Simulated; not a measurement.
**C₂H₂F₄O: single points with varied inputs**

Aim: run C₂H₂F₄O under a spread of inputs, and see what each costs and gives.

The runs use an electronic-structure code, Gaussian basis; the settings change from run to run.

## 1. The molecule

An earlier PBE0-D4 in a triple-zeta def2 set relaxation fixed the geometry.

SMILES `FC(F)OC(F)F`, 9 atoms, charge 0, spin multiplicity 1.

Atoms are counted from 1 here; the program's logs count them from 0.

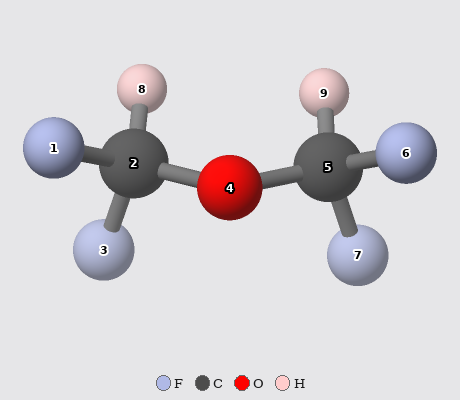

The structure; fluorine light blue, carbon dark grey, oxygen red, hydrogen pink; atoms are numbered from 1 in the order of the file.

Coordinates:

```xyz
9
C2H2F4O
F     0.6219   -1.6190    1.5568
C     0.4090   -1.0314    0.3811
F     1.4845   -1.2516   -0.3929
O     0.2564    0.3085    0.6259
C    -0.4338    1.0257   -0.3163
F    -0.9230    2.1024    0.2959
F     0.3911    1.4427   -1.2907
H    -0.4681   -1.4748   -0.1056
H    -1.2496    0.4510   -0.7712
```

## 2. rPW86-PBE/6-31++G**

This run has unrestricted orbitals, atoms shaken by 0.15 Å.

in.yaml

```yaml
crystal:
  periodic: [false, false, false]
  atoms:
    - {symbol: F, position_ang: [0.371237, -1.606220, 1.660987]}
    - {symbol: C, position_ang: [0.422510, -1.129289, 0.414914]}
    - {symbol: F, position_ang: [1.473059, -1.401504, -0.266187]}
    - {symbol: O, position_ang: [0.243206, 0.464763, 0.632705]}
    - {symbol: C, position_ang: [-0.447564, 0.841813, -0.579150]}
    - {symbol: F, position_ang: [-1.085257, 2.157866, 0.159173]}
    - {symbol: F, position_ang: [0.329844, 1.468255, -1.265401]}
    - {symbol: H, position_ang: [-0.410668, -1.634790, -0.227849]}
    - {symbol: H, position_ang: [-1.255184, 0.395511, -0.689286]}
basis:
  gaussian: {orbitals: "6-31++G**"}
magnetization: {spin_polarized: true, initial_magnetization: 0}
hamiltonian: {xc: {name: rPW86-PBE}}
output: {forces: true}
```

The run is started by

```console
$ dft run in.yaml --threads 4 --pin off --events-out ev --progress --plain --max-ram 10444MiB
```

What it wrote:

```text
Functional definition: rPW86-PBE
  name "rPW86-PBE"
  cite "Murray, Lee & Langreth, J. Chem. Theory Comput. 5, 2754 (2009) doi:10.1021/ct900365q"
  cite "Perdew, Burke & Ernzerhof, Phys. Rev. Lett. 77, 3865 (1996) doi:10.1103/PhysRevLett.77.3865"
  parent pbe
  exchange = rpw86_x
  correlation = pbe_c
1274 factors; their error is unknown
mean field evaluation 1: about -15037.7260 eV, gradient 4.3e1 eV
mean field evaluation 2: about -15005.9014 eV, gradient 1.0e2 eV
mean field evaluation 4: about -15043.6741 eV, gradient 6.3e0 eV
mean field evaluation 8: about -15043.7931 eV, gradient 7.7e-2 eV
mean field evaluation 16: about -15043.7207 eV, gradient 2.1e-4 eV
mean field -15043.72066185 eV, -552.8465373228 hartree, gradient 3.1e-5 eV, S^2 0.000000; 0 other end points of the search recorded, 0 dependent functions left out
the calculation of the forces begins
reference -15043.72081353 eV, -552.8465428969 hartree; 29, 29 occupied and 116, 116 virtual orbitals, 1274 factors
Total energy: -15043.72081353 eV, -552.8465428969 hartree
Atom 0 at     0.371237    -1.606220     1.660987 Å, force     0.729962    -0.540261     0.607867 eV/Å
Atom 1 at     0.422510    -1.129289     0.414914 Å, force    -4.807443     1.966745     0.329773 eV/Å
Atom 2 at     1.473059    -1.401504    -0.266187 Å, force     3.721836    -0.395119    -0.869233 eV/Å
Atom 3 at     0.243206     0.464763     0.632705 Å, force    -0.284998    -4.679014    -2.397848 eV/Å
Atom 4 at    -0.447564     0.841813    -0.579150 Å, force     4.419050     6.395432    11.181147 eV/Å
Atom 5 at    -1.085257     2.157866     0.159173 Å, force    -0.728571    -1.130259    -0.813626 eV/Å
Atom 6 at     0.329844     1.468255    -1.265401 Å, force     4.024253     1.914774    -6.437282 eV/Å
Atom 7 at    -0.410668    -1.634790    -0.227849 Å, force     0.384088     1.239472     1.262735 eV/Å
Atom 8 at    -1.255184     0.395511    -0.689286 Å, force    -7.458177    -4.771770    -2.863533 eV/Å
Dipole moment:    -0.085237    -0.762325    -0.553614 e Å
```

Run time: 6.5 s. Hardware: 4 threads of Arm Neoverse V1, shared host; peak memory 0.33 GiB.

Largest force 13.618 eV/Å, dipole 4.54 D, ⟨S²⟩ 0.000.

## 3. RPBE/x2c-TZVPPall

Set apart from the defaults: D3(BJ) with three-body dispersion, the search for lower states set to light.

in.yaml

```yaml
crystal:
  periodic: [false, false, false]
  atoms:
    - {symbol: F, position_ang: [0.621853, -1.618971, 1.556753]}
    - {symbol: C, position_ang: [0.409022, -1.031360, 0.381079]}
    - {symbol: F, position_ang: [1.484521, -1.251602, -0.392906]}
    - {symbol: O, position_ang: [0.256425, 0.308526, 0.625904]}
    - {symbol: C, position_ang: [-0.433756, 1.025697, -0.316342]}
    - {symbol: F, position_ang: [-0.922971, 2.102387, 0.295896]}
    - {symbol: F, position_ang: [0.391054, 1.442739, -1.290724]}
    - {symbol: H, position_ang: [-0.468114, -1.474776, -0.105644]}
    - {symbol: H, position_ang: [-1.249636, 0.450961, -0.771215]}
basis:
  gaussian: {orbitals: x2c-TZVPPall}
hamiltonian: {xc: {name: RPBE}, dispersion: d3bjatm}
scf: {lower_state_search: light}
```

Same command.

What it wrote:

```text
Functional definition: RPBE
  name "RPBE"
  cite "Hammer, Hansen & Nørskov, Phys. Rev. B 59, 7413 (1999) doi:10.1103/PhysRevB.59.7413"
  cite "Perdew, Burke & Ernzerhof, Phys. Rev. Lett. 77, 3865 (1996) doi:10.1103/PhysRevLett.77.3865"
  parameter kappa = 0.804
  parameter beta = 0.06672455060314922
  exchange = rpbe_x(kappa = kappa, mu = beta*pi^2/3)
  correlation = pbe_c(beta = beta)
1253 factors; their error is unknown
mean field evaluation 1: about -15033.8739 eV, gradient 5.5e1 eV
mean field evaluation 2: about -15026.6795 eV, gradient 8.7e1 eV
mean field evaluation 4: about -15038.0719 eV, gradient 4.7e0 eV
mean field evaluation 8: about -15038.0720 eV, gradient 5.4e-1 eV
mean field evaluation 16: about -15038.0723 eV, gradient 3.0e-4 eV
mean field -15038.07230215 eV, -552.6389639326 hartree, gradient 2.3e-5 eV, S^2 0.000000; 0 other end points of the search recorded, 0 dependent functions left out
reference -15038.07232937 eV, -552.6389649330 hartree; 29, 29 occupied and 216, 216 virtual orbitals, 1253 factors
Total energy: -15038.73258719 eV, -552.6632289603 hartree
Relativity: scalar
```

It took 2 s on 4 threads of Arm Neoverse V1, shared host; peak memory 0.29 GiB.

## 4. PBE-QIDH/cc-pVDZ

Options: a grid of angular degree 23.

Edit in.yaml of step 3 so:

```diff
@@ -13,4 +13,4 @@
 basis:
-  gaussian: {orbitals: x2c-TZVPPall}
-hamiltonian: {xc: {name: RPBE}, dispersion: d3bjatm}
-scf: {lower_state_search: light}
+  gaussian: {orbitals: cc-pVDZ, final_grid: {core_spheres: 8, valence_spheres: 7, degree: 23}}
+hamiltonian: {xc: {name: PBE-QIDH}}
+output: {forces: true}
```

Launched as before.

What it wrote:

```text
Functional definition: PBE-QIDH
  name "PBE-QIDH"
  cite "Brémond, Sancho-García, Pérez-Jiménez & Adamo, J. Chem. Phys. 141, 031101 (2014) doi:10.1063/1.4890314"
  cite "Perdew, Burke & Ernzerhof, Phys. Rev. Lett. 77, 3865 (1996) doi:10.1103/PhysRevLett.77.3865"
  parameter a = 3^(-1/3)
  parameter c = 1/3
  exchange = (1 - a)*pbe_x + a*exact_x
  correlation = (1 - c)*pbe_c + c*(mp2_os + mp2_ss)
987 factors; integrals over basis functions are off by at most 8.8e-4 eV
mean field evaluation 1: about -14985.7999 eV, gradient 4.7e1 eV
mean field evaluation 2: about -14985.9929 eV, gradient 4.7e1 eV
mean field evaluation 4: about -14989.7025 eV, gradient 2.5e0 eV
mean field evaluation 8: about -14989.7278 eV, gradient 2.7e-1 eV
mean field evaluation 16: about -14989.7280 eV, gradient 3.2e-5 eV
mean field -14989.72799378 eV, -550.8623433689 hartree, gradient 7.5e-6 eV, S^2 0.000000; 0 other end points of the search recorded, 0 dependent functions left out
7 core orbitals not correlated: weight in the atoms' cores, before any rotation towards them, 1.000 or more for the frozen orbitals, at most 0.000 for the correlated occupied ones
reference -14989.72799852 eV, -550.8623435429 hartree; 22, 22 occupied and 79, 79 virtual orbitals, 987 factors
second order -36.04769977 eV of doubles, -0.00000000 eV of singles
the calculation of the forces begins
Total energy: -15001.74389844 eV, -551.3039197204 hartree
Atom 0 at     0.621853    -1.618971     1.556753 Å, force    -0.028439     0.122058    -0.163901 eV/Å
Atom 1 at     0.409022    -1.031360     0.381079 Å, force     0.191486     0.034880     0.018859 eV/Å
Atom 2 at     1.484521    -1.251602    -0.392906 Å, force    -0.188549     0.078819     0.122964 eV/Å
Atom 3 at     0.256425     0.308526     0.625904 Å, force    -0.039883    -0.034124    -0.052425 eV/Å
Atom 4 at    -0.433756     1.025697    -0.316342 Å, force     0.157013     0.114504    -0.004414 eV/Å
Atom 5 at    -0.922971     2.102387     0.295896 Å, force     0.095882    -0.172522    -0.064502 eV/Å
Atom 6 at     0.391054     1.442739    -1.290724 Å, force    -0.116167    -0.101931     0.179663 eV/Å
Atom 7 at    -0.468114    -1.474776    -0.105644 Å, force    -0.042407    -0.004436    -0.023845 eV/Å
Atom 8 at    -1.249636     0.450961    -0.771215 Å, force    -0.028934    -0.037248    -0.012399 eV/Å
Dipole moment:    -0.478662    -0.271963    -0.217671 e Å
```

It took 2.3 s on 4 threads of Arm Neoverse V1, shared host; peak memory 0.25 GiB.

Largest force 0.239 eV/Å, dipole 2.84 D.

## 5. BLYP/cc-pVDZ

Set apart from the defaults: density fitting with cc-pVTZ-jkfit, D3(BJ) dispersion.

Edit in.yaml of step 4 so:

```diff
@@ -13,4 +13,3 @@
 basis:
-  gaussian: {orbitals: cc-pVDZ, final_grid: {core_spheres: 8, valence_spheres: 7, degree: 23}}
-hamiltonian: {xc: {name: PBE-QIDH}}
-output: {forces: true}
+  gaussian: {orbitals: cc-pVDZ, fitting: {mean_field: cc-pVTZ-jkfit}}
+hamiltonian: {xc: {name: BLYP}, dispersion: d3bj}
```

Same command.

What it wrote:

```text
Functional definition: BLYP
  name "BLYP"
  cite "Becke, Phys. Rev. A 38, 3098 (1988) doi:10.1103/PhysRevA.38.3098"
  cite "Lee, Yang & Parr, Phys. Rev. B 37, 785 (1988) doi:10.1103/PhysRevB.37.785"
  parameter beta = 0.0042
  parameter a = 0.04918
  parameter b = 0.132
  parameter c = 0.2533
  parameter d = 0.349
  exchange = b88_x(beta = beta)
  correlation = lyp_c(a = a, b = b, c = c, d = d)
613 factors; integrals over basis functions are off by at most 1.6e-1 eV
mean field evaluation 1: about -15015.2566 eV, gradient 5.2e1 eV
mean field evaluation 2: about -15008.7937 eV, gradient 8.3e1 eV
mean field evaluation 4: about -15019.2993 eV, gradient 3.7e0 eV
mean field evaluation 8: about -15019.3115 eV, gradient 2.5e-1 eV
mean field -15019.31159784 eV, -551.9495207655 hartree, gradient 5.4e-5 eV, S^2 0.000000; 0 other end points of the search recorded, 0 dependent functions left out
reference -15019.31180489 eV, -551.9495283747 hartree; 29, 29 occupied and 79, 79 virtual orbitals, 613 factors
Total energy: -15019.58783904 eV, -551.9596724425 hartree
```

It took 0.7 s on 4 threads of Arm Neoverse V1, shared host.

## 6. PBE0-DH/pcseg-2

Options: multiplicity 3, coordinates scaled by 0.96.

in.yaml

```yaml
crystal:
  periodic: [false, false, false]
  atoms:
    - {symbol: F, position_ang: [0.596979, -1.554212, 1.494483]}
    - {symbol: C, position_ang: [0.392661, -0.990105, 0.365836]}
    - {symbol: F, position_ang: [1.425140, -1.201538, -0.377190]}
    - {symbol: O, position_ang: [0.246168, 0.296185, 0.600867]}
    - {symbol: C, position_ang: [-0.416406, 0.984670, -0.303689]}
    - {symbol: F, position_ang: [-0.886053, 2.018292, 0.284061]}
    - {symbol: F, position_ang: [0.375412, 1.385030, -1.239095]}
    - {symbol: H, position_ang: [-0.449390, -1.415785, -0.101419]}
    - {symbol: H, position_ang: [-1.199650, 0.432923, -0.740367]}
basis:
  gaussian: {orbitals: pcseg-2}
magnetization: {spin_polarized: true, initial_magnetization: 2}
hamiltonian: {xc: {name: PBE0-DH}}
output: {forces: true}
```

Launched as before.

What it wrote:

```text
Functional definition: PBE0-DH
  name "PBE0-DH"
  cite "Brémond & Adamo, J. Chem. Phys. 135, 024106 (2011) doi:10.1063/1.3604569"
  cite "Perdew, Burke & Ernzerhof, Phys. Rev. Lett. 77, 3865 (1996) doi:10.1103/PhysRevLett.77.3865"
  parameter a = 1/2
  parameter c = 1/8
  exchange = (1 - a)*pbe_x + a*exact_x
  correlation = (1 - c)*pbe_c + c*(mp2_os + mp2_ss)
1456 factors; integrals over basis functions are off by at most 1.1e-3 eV
mean field evaluation 1: about -14993.1432 eV, gradient 2.6e1 eV
mean field evaluation 2: about -14993.3413 eV, gradient 2.6e1 eV
mean field evaluation 4: about -14995.4509 eV, gradient 4.2e0 eV
mean field evaluation 8: about -14995.5785 eV, gradient 7.9e-1 eV
mean field evaluation 16: about -14995.6095 eV, gradient 8.0e-2 eV
mean field evaluation 32: about -14995.6101 eV, gradient 4.9e-4 eV
mean field evaluation 64: about -14994.8813 eV, gradient 7.5e0 eV
a density is far from that of the atoms, so the factors are made again for it
1479 factors; integrals over basis functions are off by at most 7.3e-4 eV
mean field evaluation 96: about -14995.6089 eV, gradient 9.1e-3 eV
mean field evaluation 128: about -14995.0424 eV, gradient 5.9e0 eV
mean field -14995.60891388 eV, -551.0784631963 hartree, gradient 2.4e-6 eV, S^2 2.007572; 7 other end points of the search recorded, 0 dependent functions left out
7 core orbitals not correlated: weight in the atoms' cores, before any rotation towards them, 1.000 or more for the frozen orbitals, at most 0.000 for the correlated occupied ones
reference -14995.60893526 eV, -551.0784639820 hartree; 23, 21 occupied and 208, 210 virtual orbitals, 1479 factors
second order -48.39361856 eV of doubles, -0.00000000 eV of singles
the calculation of the forces begins
Total energy: -15001.65813758 eV, -551.3007680670 hartree
Atom 0 at     0.596979    -1.554212     1.494483 Å, force    -0.044305    -1.060961     1.943437 eV/Å
Atom 1 at     0.392661    -0.990105     0.365836 Å, force     3.588433    -2.646021     1.333430 eV/Å
Atom 2 at     1.425140    -1.201538    -0.377190 Å, force     1.601719    -0.075147    -1.744184 eV/Å
Atom 3 at     0.246168     0.296185     0.600867 Å, force    -0.501707     0.511748     2.284229 eV/Å
Atom 4 at    -0.416406     0.984670    -0.303689 Å, force     0.365987     4.357900    -1.213125 eV/Å
Atom 5 at    -0.886053     2.018292     0.284061 Å, force    -1.126728     1.583293     1.072898 eV/Å
Atom 6 at     0.375412     1.385030    -1.239095 Å, force     1.592149     0.199980    -1.789909 eV/Å
Atom 7 at    -0.449390    -1.415785    -0.101419 Å, force    -3.153597    -0.605285    -1.240299 eV/Å
Atom 8 at    -1.199650     0.432923    -0.740367 Å, force    -2.321951    -2.265507    -0.646478 eV/Å
Dipole moment:     0.871706     0.513605     0.439404 e Å
```

Run time: 71 s. Hardware: 4 threads of Arm Neoverse V1, shared host; peak memory 1.2 GiB.

Largest force 4.654 eV/Å, dipole 5.30 D, ⟨S²⟩ 2.008.

## 7. PBE0/def2-TZVP

Set apart from the defaults: charge -1, multiplicity 2, restricted open-shell orbitals, density fitting with cc-pVTZ-jkfit.

in.yaml

```yaml
crystal:
  periodic: [false, false, false]
  atoms:
    - {symbol: F, position_ang: [0.621853, -1.618971, 1.556753]}
    - {symbol: C, position_ang: [0.409022, -1.031360, 0.381079]}
    - {symbol: F, position_ang: [1.484521, -1.251602, -0.392906]}
    - {symbol: O, position_ang: [0.256425, 0.308526, 0.625904]}
    - {symbol: C, position_ang: [-0.433756, 1.025697, -0.316342]}
    - {symbol: F, position_ang: [-0.922971, 2.102387, 0.295896]}
    - {symbol: F, position_ang: [0.391054, 1.442739, -1.290724]}
    - {symbol: H, position_ang: [-0.468114, -1.474776, -0.105644]}
    - {symbol: H, position_ang: [-1.249636, 0.450961, -0.771215]}
basis:
  gaussian: {orbitals: def2-TZVP, fitting: {mean_field: cc-pVTZ-jkfit}}
total_charge: -1
magnetization: {spin_polarized: false, initial_magnetization: 1}
hamiltonian: {xc: {name: PBE0}}
output: {forces: true}
```

The command is unchanged.

What it wrote:

```text
Functional definition: PBE0
  name "PBE0"
  cite "Adamo & Barone, J. Chem. Phys. 110, 6158 (1999) doi:10.1063/1.478522"
  cite "Perdew, Burke & Ernzerhof, Phys. Rev. Lett. 77, 3865 (1996) doi:10.1103/PhysRevLett.77.3865"
  parent pbe
  parameter a = 0.25
  parameter kappa = 0.804
  parameter beta = 0.06672455060314922
  exchange = (1 - a)*pbe_x(kappa = kappa, mu = beta*pi^2/3) + a*exact_x
  correlation = pbe_c(beta = beta)
613 factors; integrals over basis functions are off by at most 8.3e-1 eV
mean field evaluation 1: about -15008.7622 eV, gradient 3.0e1 eV
mean field evaluation 2: about -15008.7629 eV, gradient 3.0e1 eV
mean field evaluation 4: about -15010.1957 eV, gradient 6.4e0 eV
mean field evaluation 8: about -15010.2627 eV, gradient 2.9e-2 eV
mean field evaluation 16: about -15010.2627 eV, gradient 2.8e-5 eV
mean field -15010.26272245 eV, -551.6169807287 hartree, gradient 2.8e-5 eV, S^2 0.750000; 2 other end points of the search recorded, 0 dependent functions left out
the calculation of the forces begins
reference -15010.26274634 eV, -551.6169816065 hartree; 30, 29 occupied and 199, 200 virtual orbitals, 613 factors
Total energy: -15010.26274634 eV, -551.6169816065 hartree
Atom 0 at     0.621853    -1.618971     1.556753 Å, force     0.446004    -0.217524     0.858929 eV/Å
Atom 1 at     0.409022    -1.031360     0.381079 Å, force    -0.821483     0.393629    -0.466856 eV/Å
Atom 2 at     1.484521    -1.251602    -0.392906 Å, force     1.065095     0.044545    -0.226340 eV/Å
Atom 3 at     0.256425     0.308526     0.625904 Å, force     0.722036     0.487466     0.549931 eV/Å
Atom 4 at    -0.433756     1.025697    -0.316342 Å, force    -0.251289    -1.005025     0.009762 eV/Å
Atom 5 at    -0.922971     2.102387     0.295896 Å, force    -0.009029     0.846168     0.488959 eV/Å
Atom 6 at     0.391054     1.442739    -1.290724 Å, force     0.875606     0.560509    -0.392112 eV/Å
Atom 7 at    -0.468114    -1.474776    -0.105644 Å, force    -1.114108    -0.313467    -0.491098 eV/Å
Atom 8 at    -1.249636     0.450961    -0.771215 Å, force    -0.912832    -0.796300    -0.331176 eV/Å
Dipole moment:     0.871387     0.511274     0.447684 e Å
```

Wall time 5.5 s (4 threads of Arm Neoverse V1, shared host); peak memory 0.68 GiB.

Largest force 1.257 eV/Å.

## 8. PBEsol/def2-SVP

Options: the search for lower states set to off.

Edit in.yaml of step 7 so:

```diff
@@ -13,6 +13,5 @@
 basis:
-  gaussian: {orbitals: def2-TZVP, fitting: {mean_field: cc-pVTZ-jkfit}}
-total_charge: -1
-magnetization: {spin_polarized: false, initial_magnetization: 1}
-hamiltonian: {xc: {name: PBE0}}
+  gaussian: {orbitals: def2-SVP}
+hamiltonian: {xc: {name: PBEsol}}
+scf: {lower_state_search: off}
 output: {forces: true}
```

The command is unchanged.

What it wrote:

```text
Functional definition: PBEsol
  name "PBEsol"
  cite "Perdew et al., Phys. Rev. Lett. 100, 136406 (2008) doi:10.1103/PhysRevLett.100.136406"
  cite "Perdew, Burke & Ernzerhof, Phys. Rev. Lett. 77, 3865 (1996) doi:10.1103/PhysRevLett.77.3865"
  parent pbesol
  exchange = pbesol_x
  correlation = pbesol_c
these checks for a lower state are left out or cut short: stability, starts, cluster_reference, orbital_swaps, neighbouring_geometries, increment
1167 factors; their error is unknown
mean field evaluation 1: about -14945.0601 eV, gradient 4.4e1 eV
mean field evaluation 2: about -14940.7268 eV, gradient 6.9e1 eV
mean field evaluation 4: about -14948.0923 eV, gradient 3.4e0 eV
mean field evaluation 8: about -14948.1024 eV, gradient 2.7e-2 eV
mean field evaluation 16: about -14948.0291 eV, gradient 1.2e-5 eV
mean field -14948.02908531 eV, -549.3299367473 hartree, gradient 6.3e-7 eV, S^2 0.000000; 0 other end points of the search recorded, 0 dependent functions left out
the calculation of the forces begins
reference -14948.02910327 eV, -549.3299374072 hartree; 29, 29 occupied and 79, 79 virtual orbitals, 1167 factors
Total energy: -14948.02910327 eV, -549.3299374072 hartree
Atom 0 at     0.621853    -1.618971     1.556753 Å, force    -0.000065    -0.131734     0.270789 eV/Å
Atom 1 at     0.409022    -1.031360     0.381079 Å, force     0.583037     0.088507     0.349977 eV/Å
Atom 2 at     1.484521    -1.251602    -0.392906 Å, force     0.191788    -0.010481    -0.215970 eV/Å
Atom 3 at     0.256425     0.308526     0.625904 Å, force     0.032772     0.062904     0.145602 eV/Å
Atom 4 at    -0.433756     1.025697    -0.316342 Å, force     0.405590     0.511440     0.214674 eV/Å
Atom 5 at    -0.922971     2.102387     0.295896 Å, force    -0.145636     0.213250     0.153065 eV/Å
Atom 6 at     0.391054     1.442739    -1.290724 Å, force     0.183179     0.018641    -0.224660 eV/Å
Atom 7 at    -0.468114    -1.474776    -0.105644 Å, force    -0.673733    -0.265471    -0.380139 eV/Å
Atom 8 at    -1.249636     0.450961    -0.771215 Å, force    -0.576933    -0.487056    -0.313337 eV/Å
Dipole moment:    -0.419627    -0.241838    -0.200642 e Å
Checks for a lower state left out: stability, starts, cluster_reference, orbital_swaps, neighbouring_geometries, increment
```

It took 0.7 s on 4 threads of Arm Neoverse V1, shared host.

Largest force 0.818 eV/Å, dipole 2.52 D.

(Continued in part 2 of 2.)
